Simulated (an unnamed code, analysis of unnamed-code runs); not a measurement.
## Vibrations at H_i in AlAs (F-43m)

Which modes are local to H_i in AlAs (F-43m), and how do they shift with mass?

Calculated with the unnamed code; plane-wave PAW DFT, PBE; finite-displacement force constants among the atoms nearest to a defect, the others at rest; PAW set soft_1.

## (1) Starting point

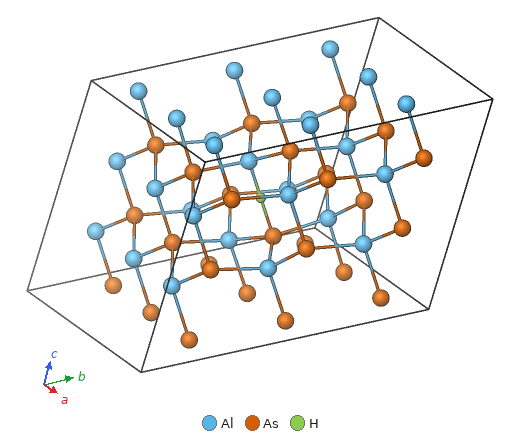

Start, viewed slightly off an axis; aluminium blue, arsenic orange, hydrogen green.

The cell holds 55 atoms: 27 Al, 27 As and 1 H. Its edges and angles: a = 12.150 Å, b = 12.150 Å, c = 12.150 Å, α = 60.0°, β = 60.0°, γ = 60.0°. It derives from AlAs (space group F-43m). Nearest the centre at fractional (0.375, 0.375, 0.542): H55 at 0.13 Å, Al29 at 1.56 Å, As28 at 1.88 Å, As12 at 3.18 Å, As30 at 3.18 Å, As24 at 3.18 Å, Al33 at 3.24 Å, Al27 at 3.24 Å.

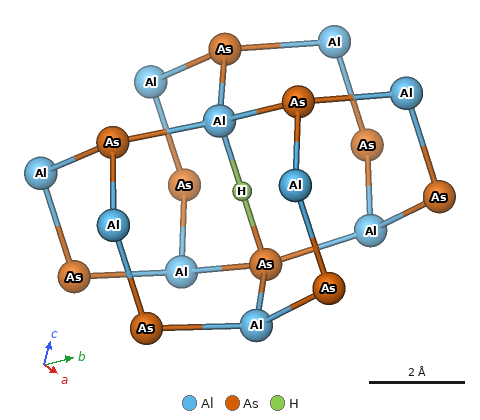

The atoms within 5 Å of the centre.

The cell's shortest repeat is 12.2 Å.

## (2) Vibrational modes, charge 0, moment 1

Forces under small displacements give the force constants. A mode that lives on the defect needs only the atoms around it, at up to six displacements each.

The 6 atoms nearest to the defect's light atom are displaced in turn, the others stay at rest.

phon.q0_M1/input.yaml

```yaml
crystal:
  lattice:
    - [0.0, 8.59147359, 8.59147359]
    - [8.59147359, 0.0, 8.59147359]
    - [8.59147359, 8.59147359, 0.0]
  atoms:
    - { symbol: Al, position: [-0.00031928869, -0.00113595052, 0.00280432464] }
    - { symbol: As, position: [0.08311811319, 0.08231844142, 0.08579203993] }
    - { symbol: Al, position: [-0.00059724469, -0.00142028366, 0.3357388149] }
    - { symbol: As, position: [0.08291992299, 0.08210010427, 0.41899199683] }
    - { symbol: Al, position: [-0.0003309631, -0.00116205464, 0.66875322238] }
    - { symbol: As, position: [0.08267300323, 0.0818491549, 0.75266179538] }
    - { symbol: Al, position: [0.0009436182, 0.33189285132, 0.00139007457] }
    - { symbol: As, position: [0.0831157118, 0.41488293882, 0.08579551397] }
    - { symbol: Al, position: [-0.00059928283, 0.33238771672, 0.33573971559] }
    - { symbol: As, position: [0.08377832266, 0.41540581527, 0.41872770563] }
    - { symbol: Al, position: [0.00050302693, 0.33116408649, 0.66868343846] }
    - { symbol: As, position: [0.07892234812, 0.41609818514, 0.75496940218] }
    - { symbol: Al, position: [-0.00031948338, 0.66476267441, 0.00280726337] }
    - { symbol: As, position: [0.08352277033, 0.74880422584, 0.08498293003] }
    - { symbol: Al, position: [0.00028996445, 0.66557898119, 0.33465659781] }
    - { symbol: As, position: [0.08378051554, 0.74819532857, 0.41872252051] }
    - { symbol: Al, position: [0.00050804225, 0.6657430634, 0.66868065843] }
    - { symbol: As, position: [0.08267014787, 0.74891359512, 0.75266493849] }
    - { symbol: Al, position: [0.33268883073, 0.00014228566, 0.00139341876] }
    - { symbol: As, position: [0.41568749084, 0.08231782973, 0.08579249312] }
    - { symbol: Al, position: [0.3332087553, -0.00142164153, 0.33573843131] }
    - { symbol: As, position: [0.41622302739, 0.08295246752, 0.41873232164] }
    - { symbol: Al, position: [0.33199597362, -0.00033232384, 0.66868565693] }
    - { symbol: As, position: [0.41693969541, 0.07807183562, 0.75497872829] }
    - { symbol: Al, position: [0.33268528359, 0.33188900743, 0.00139059649] }
    - { symbol: As, position: [0.417863456, 0.4170645341, 0.0776820136] }
    - { symbol: Al, position: [0.33319159727, 0.3323708168, 0.32368470722] }
    - { symbol: As, position: [0.4386516849, 0.4378253261, 0.35180078658] }
    - { symbol: Al, position: [0.32292160871, 0.32206894499, 0.69900203008] }
    - { symbol: As, position: [0.41692749632, 0.4161013061, 0.75496768852] }
    - { symbol: Al, position: [0.33358300059, 0.66634105342, -0.00014813977] }
    - { symbol: As, position: [0.41787187492, 0.75349939459, 0.07767913117] }
    - { symbol: Al, position: [0.33319427287, 0.67685315327, 0.3236811565] }
    - { symbol: As, position: [0.41622391948, 0.74819292798, 0.41873393838] }
    - { symbol: Al, position: [0.33198767801, 0.66574333568, 0.66868793035] }
    - { symbol: As, position: [0.41674274581, 0.74984022842, 0.74967160082] }
    - { symbol: Al, position: [0.6655642417, -0.00113427924, 0.00281530025] }
    - { symbol: As, position: [0.7496185221, 0.08271584241, 0.08497688388] }
    - { symbol: Al, position: [0.6663977985, -0.00051734051, 0.33464965005] }
    - { symbol: As, position: [0.74901926174, 0.08295991727, 0.41872236049] }
    - { symbol: Al, position: [0.66658365232, -0.0003176729, 0.66867908371] }
    - { symbol: As, position: [0.74974353657, 0.08184424864, 0.75267300678] }
    - { symbol: Al, position: [0.66714057025, 0.3327748537, -0.0001393286] }
    - { symbol: As, position: [0.75429606267, 0.41706961602, 0.07768586349] }
    - { symbol: Al, position: [0.67767069318, 0.33238269206, 0.32368686168] }
    - { symbol: As, position: [0.74901932814, 0.41541398543, 0.41872552801] }
    - { symbol: Al, position: [0.66656786517, 0.33115813117, 0.66868698374] }
    - { symbol: As, position: [0.750669023, 0.41589606034, 0.74968026747] }
    - { symbol: Al, position: [0.66714715754, 0.66634348527, -0.00014782909] }
    - { symbol: As, position: [0.74961567608, 0.74881047233, 0.08497528198] }
    - { symbol: Al, position: [0.66639573985, 0.66559077592, 0.33464838622] }
    - { symbol: As, position: [0.7501421211, 0.74932898942, 0.4173180112] }
    - { symbol: Al, position: [0.66691817687, 0.66607521838, 0.66703338913] }
    - { symbol: As, position: [0.75067787701, 0.749852079, 0.7496754987] }
    - { symbol: H, position: [0.37973251314, 0.37888097892, 0.52857308274] }
  host:
    repeats: [3, 3, 3]
    atoms:
      - { symbol: Al, position: [0.0, 0.0, 0.0] }
      - { symbol: As, position: [0.25, 0.25, 0.25] }
basis:
  ecutwfc: 420
  xc_grid: 2
hamiltonian:
  xc: pbe
  pseudopotentials: { kind: paw, paw: { folder: soft_1 } }
kpoints:
  mp_grid: { grid: [1, 1, 1] }
magnetization:
  spin_polarized: true
  initial_magnetization: 1
  spin_locking: { lock_magnetization: hard }
scf:
  occupations: { method: fermi_dirac, width: 0.01 }
  max_iter: 60
output: {}
checkpoint:
  read: "../q0_M1.relax_smeared.run"
  write: "../phon.q0_M1.run"
  compress: false
  write_wavefunctions: false
  write_every: 100000
phonons:
  supercell: [1, 1, 1]
  displaced_sites: [26, 27, 28, 32, 44, 54]
```

Launch:

```
$ dft run input.yaml --threads 4 --pin off --max-ram 7536MiB --backend cpu --events-out ev --progress --plain --runs-dir out
```

Numbers of over 12 decimals in the logs are rounded to 6 here.

Log:

```text
[... repeated set-up lines and file paths are left out, and long positions are rounded to six places ...]
Warning: at least one further symmetry operation maps every atom of the structure, as the run holds it, onto an atom to within 2.69e-5 (fractional), and is not used: no operation is sought that the atoms, as the run holds them, miss by more than 2.00e-5, [...]
Engine: dft, aarch64-unknown-linux-gnu
Pseudopotentials: kind: paw
Pseudopotential: Al, paw, valence charge 3, recommended cutoff 420 eV (normal), soft_1/Al.paw
Pseudopotential: As, paw, valence charge 15, recommended cutoff 420 eV (normal), soft_1/As.paw
Pseudopotential: H, paw, valence charge 1, recommended cutoff 420 eV (normal), soft_1/H.paw
Functional definition: PBE
  parameter kappa = 0.804
  parameter beta = 0.066725
  exchange = pbe_x(kappa = kappa, mu = beta*pi^2/3)
  correlation = pbe_c(beta = beta)
Crystal: 55 atoms, lattice volume = 1268.332 Å³
Basis set: ecut = 420 eV, 24933 PW (Γ), exchange–correlation on 180×180×180 points (8 copies of the dense FFT grid, shifted against one another)
Bands: 299, of which v1, the nominal top of the filled ones, is band 244 counted from 1 (243 counted from 0)
Symmetry: 1 space group operations
k-points: 1
Non-local potential: Al, projectors of the file, l = 0: 2, l = 1: 2, l = 2: 1
Non-local potential: As, projectors of the file, l = 0: 2, l = 1: 2, l = 2: 3, l = 3: 1
Non-local potential: H, projectors of the file, l = 0: 2, l = 1: 1
PAW form: soft (Blöchl's): semilocal exchange-correlation on the pseudo side does not see the compensation charge
PAW one-centre angular grid: Al, 110 points (default); XC on 64 Gauss nodes
PAW one-centre angular grid: As, 590 points (default); XC on 64 Gauss nodes
PAW one-centre angular grid: H, 110 points (default); XC on 64 Gauss nodes
Initial density: read from a saved state, or passed on in memory by an earlier SCF of this step, an earlier step, the calling program or the single point that the run made first
Starting moments: Σ|m| = 1 μB on 55 of 55 sites; this step starts from the density that it was given
Initial wavefunctions: those read from a saved state, or passed on in memory by an earlier step or the calling program
Functional: x = pbe(κ = 0.804, μ = 0.219515), c = pbe(β = 0.066725)
iter 1 solved again at ethr=2.14e-12 eV; its pass at ethr=3.10e-3 eV (dr2=1.04e-8 eV) is discarded
SCF iter   1: F=—  HF=-145657.937280 eV  |F-HF|=—  |Δ(HF+E_count)|=         —  Δρ=4.66e-7 (↑4.66e-7 ↓4.40e-7)  dr2=1.04e-8  dr2_m=4.73e-10  M=1.000 μB ∫|m|=1.121 μB  β_m=0.30  ethr=2.14e-12  ⟨swp⟩=3.0  Hψ=1682  notcnv=0
preconditioner: auto → Resta (q_TF=auto, 2.326 Å⁻¹)  ε∞=4.7  [insulator: Δε(μ)=0.822 eV  Ē_g=7.966 eV  σ=0.010 eV  W_gap=1.00  n_scr=282 (ndim 8)  ℏωp=15.4 eV  f_vac=0.020  D(μ)=0.00/eV (n_scr^D=0)  ε∞_Penn≈4.7]
spin=Collinear: Resta preconditioning applied to the charge; magnetization (m = ρ↑ − ρ↓) channel mixes plain (no charge-response kernel on spin).
SCF iter   2: F=—  HF=-145657.937280 eV  |F-HF|=—  |Δ(HF+E_count)|=   3.90e-9  Δρ=3.69e-7 (↑3.69e-7 ↓3.46e-7)  dr2=6.92e-9  dr2_m=2.76e-10  M=1.000 μB ∫|m|=1.121 μB  β_m=0.65  ethr=2.14e-12  ⟨swp⟩=2.0  Hψ=1031  notcnv=0
SCF iter   3: F=—  HF=-145657.937280 eV  |F-HF|=—  |Δ(HF+E_count)|=   8.41e-9  Δρ=8.31e-8 (↑8.17e-8 ↓8.31e-8)  dr2=4.21e-10  dr2_m=2.43e-12  M=1.000 μB ∫|m|=1.121 μB  β_m=0.63  ethr=1.42e-12  ⟨swp⟩=2.0  Hψ=1084  notcnv=0
SCF iter   4: F=—  HF=-145657.937280 eV  |F-HF|=—  |Δ(HF+E_count)|=  2.62e-10  Δρ=4.11e-8 (↑4.11e-8 ↓3.93e-8)  dr2=7.64e-11  dr2_m=2.64e-12  M=1.000 μB ∫|m|=1.121 μB  β_m=0.82  ethr=1.00e-12  ⟨swp⟩=2.0  Hψ=1041  notcnv=0
SCF iter   5: F=-145657.937280 eV  HF=-145657.937280 eV  |F-HF|=8.73e-11  |Δ(HF+E_count)|=  8.73e-11  Δρ=1.03e-8 (↑1.03e-8 ↓9.20e-9)  dr2=4.54e-12  dr2_m=8.77e-14  M=1.000 μB ∫|m|=1.121 μB  ethr=1.00e-12  ⟨swp⟩=4.0  Hψ=1743  notcnv=0
[...]
SCF 12 converged in 8 iterations: F = -145657.937248 eV  dr2 = 2.21e-12
[...]
SCF 13 converged in 3 iterations: F = -145657.937245 eV  dr2 = 4.35e-12
[...]
SCF 14 converged in 8 iterations: F = -145657.937246 eV  dr2 = 1.83e-12
[...]
SCF 33 converged in 3 iterations: F = -145657.937251 eV  dr2 = 3.22e-12
[...]
SCF 34 converged in 8 iterations: F = -145657.937247 eV  dr2 = 1.81e-12
[...]
SCF 35 converged in 3 iterations: F = -145657.937245 eV  dr2 = 3.84e-12
[...]
SCF 36 converged in 8 iterations: F = -145657.937250 eV  dr2 = 1.89e-12
[...]
SCF 37 converged in 3 iterations: F = -145657.937252 eV  dr2 = 3.92e-12
SCF converged after 5 iterations
Magnetization: 1.0000 μB (244.0000 up, 243.0000 down)
Absolute magnetization: 1.1231 μB (∫|ρ↑−ρ↓|, with the PAW one-centre terms)
Spin contamination: 0.0027 ħ² per cell (⟨S²⟩ above its minimum at these occupations)
Per-site moments (μB) at R_I (Å): [(7.845681243866822e-5, 1.022568), (-0.000478964, 1.021319), (0.000752144, 1.022848), [... 52 left out ...]
Free energy (F): -145657.937280 eV
Harris-Foulkes:  -145657.937280 eV  (|F-HF|=8.73e-11)
Internal energy: -145657.937280 eV  (E = F + TS)
E sigma→0 (E₀):  -145657.937280 eV
Fermi energy:    6.993436 (↑ 7.144325, ↓ 6.543478) eV
--- Per-component energies (eV) ---
  E_band       = -7386.766198
  E_kinetic    = 3292.785856
  E_local      = -65192.408187  (includes V_loc(G=0)·N_el)
  E_nonlocal   = -10351.137040
  E_hartree    = 35398.232756
  E_xc         = -2930.859351
  E_vxc        = -2795.194569  (∫ρ·V_xc dr)
  E_paw        = -67043.948409  (= ΣΔE_a)
  E_vpaw       = -3137.276430  (= ΣTr[D̂ρ^β])
  E_aug_tail   = -0.001156  (compensation charges beyond the density's cutoff)
  E_ewald      = -38830.601750
  E_smearing   = -0.000000  (= −TS)
  E_closure    = 0.000000  (closes the sum)
  Σ components = -145657.937280   (vs F -145657.937280, Δ=0.00e0)
--- Forces (eV/Å), atoms counted from 1 ---
  atom   1  Al     0.00074756     0.00043220     0.00041383
  atom   2  As     0.00049158     0.00055965    -0.00143586
  [... 9 atoms left out ...]
  atom  12  As     0.00140216    -0.00238500    -0.00098659
  [... 3 atoms left out ...]
  atom  16  As    -0.00047902     0.00022443    -0.00014263
  [... 7 atoms left out ...]
  atom  24  As    -0.00231939     0.00089059    -0.00080491
  [... 2 atoms left out ...]
  atom  27  Al     0.00052204     0.00068445     0.00063197
  atom  28  As    -0.00060372    -0.00113714     0.00027458
  atom  29  Al    -0.00055523    -0.00098931     0.00140558
  atom  30  As     0.00112435     0.00103758     0.00185226
  [... 2 atoms left out ...]
  atom  33  Al    -0.00021245     0.00086726    -0.00031091
  [... 11 atoms left out ...]
  atom  45  Al     0.00014046     0.00025525    -0.00036011
  [... 9 atoms left out ...]
  atom  55  H      0.00062108     0.00054555    -0.00059040
  max |Σ_I F_I| component: 2.85e-7 eV/Å
--- Band table (eV) ---
  k-point 0 ↑: bands = ["-28.6930", "-28.6427", "-28.6427", "-28.5291", [... 291 left out ...] "11.4605", "11.9523", "11.9523", "11.9850"]
  k-point 0 ↓: bands = ["-28.6248", "-28.5874", "-28.5874", "-28.5169", [... 291 left out ...] "11.5768", "11.9619", "11.9620", "12.0081"]
--- Phonons: 36 displaced members + reference (amplitude 0.0025 Å, Σ member SCF iterations 198) ---
  symmetry images taken by strict's conditions (phonons.symmetry_images: auto; settled by no image being taken that strict refuses)
  force constants formed among 6 of 55 sites (Al 26, As 27, Al 28, Al 32, Al 44, H 54); the other 49 at rest. The modes move the named sites alone.
  the frequencies, the zero-point energy and the sums are of the block with the acoustic sum rule laid on its rows. Row sums over every site: 1.3e-4 eV/Å² at the most
  transpose residual: 5.7e-5 eV/Å²
  largest component of a force at the reference: 1.4e-3 eV/Å on a named site, 2.4e-3 eV/Å on a site at rest
  frequencies among the named sites at Γ of the cell (cm⁻¹): 92.57 122.98 122.99 290.20 295.10 304.74 304.76 316.93 316.94 318.63 329.15 329.19 348.64 352.85 352.89 473.34 473.37 1474.13
  unstable modes among the named sites: 0
  frequencies as built, with no sum rule (cm⁻¹): 92.57 122.98 122.99 290.20 295.10 304.74 304.76 316.93 316.94 318.62 329.14 329.19 348.63 352.85 352.89 473.31 473.38 1474.12
  zero-point energy: 0.410349 eV/cell   skipped modes (ω ≤ 0): 0
  not written: the harmonic force-constant file, the file of eigenvectors (these modes' are written with the force constants), the density of states and the dispersion, which are of every site
```

It took 11 min on 4 threads of Arm Neoverse V2, shared host; peak memory 2.7 GiB.

Frequencies (cm⁻¹): 93, 123, 123, 290, 295, 305, 305, 317, 317, 319, 329, 329, 349, 353, 353, 473, 473, 1474.

The highest modes, neighbours within 0.3 cm⁻¹ together, with the atoms that hold the largest share of the mass-weighted motion:

```
mode (cm⁻¹)  modes   mostly on  share
       1474      1         H55   0.99
        473      2         H55   0.94
        353      2  3 Al atoms   0.78
        349      1  3 Al atoms   0.99
        329      2  4 Al atoms   0.96
        319      1  4 Al atoms   1.00
        317      2  4 Al atoms   0.98
```

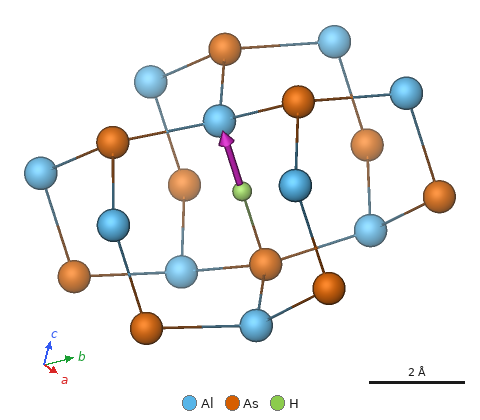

Displacements in the mode at 1474 cm⁻¹; arrows are exaggerated.

The same force constants with one atom's mass changed (harmonic; one of equivalent atoms and modes; a selection: the three modes with most weight on each atom were tried, and rows pass where the shift fits the atom's share). 0.113 u is the muon, whose zero-point motion makes the harmonic value poor.

```
atom  mass (u)  new mass (u)  mode (cm⁻¹)  with the new mass (cm⁻¹)  old over new
 H55     1.008         0.113         1474                      4375         0.337
 H55     1.008         2.014         1474                      1048         1.406
 H55     1.008         2.014          473                       362         1.306
 H55     1.008         3.016         1474                       862         1.711
```

## (3) Outcome

- atoms displaced: 6
- highest modes: 1474, 473 (2 modes), 353 (2 modes), 349 cm⁻¹
- highest mode lies on: H55, share 0.99

**Reading.** The highest mode among the displaced atoms lies at 1474 cm⁻¹, with a share of 0.99 on H55. More than 3 % above the host's highest zone-centre mode (382 cm⁻¹, from a linear-response run of the host's unit cell, which may be at another functional or a lower cutoff, so it is good to some per cent) lie 1474 cm⁻¹ (H55), 473 cm⁻¹ (2 modes, H55). A mode above the host's spectrum can't spread into the crystal, and holding atoms can only lower the highest mode, so that one is local unless the host has higher modes off the zone centre. In the relaxed cell the nearest neighbours of H55 are Al29 at 1.69 Å, As28 at 1.75 Å and Al45 at 3.16 Å. Whether the electrons beyond those of H⁺ bind to the hydrogen or fill the cell's lowest conduction state wasn't tested here; in the second case these are the modes of H⁺ beside free electrons. Deuterium moves the 1474 cm⁻¹ mode to 1048 cm⁻¹, a ratio of 1.406 against √2 = 1.414 for a hydrogen on a fixed wall. Limits: harmonic modes at zero temperature, the far atoms held, one cell of 55 atoms sampled at the zone centre, and PBE's own bond lengths, which move frequencies by a few per cent.

[Logs are printed without paths, hosts, clocks, repeated set-up lines and the standing remarks that a program may print on its own settings, such as how far it seeks lower states.]

[Hosts, paths, dates, database ids (printed as entryN), source tags and the programs' standing remarks are cut or masked in the printed files.]

[For some hosts the program warned that the k-mesh of the response run may be too coarse for force constants and the static dielectric constant; such warnings are not shown here.]
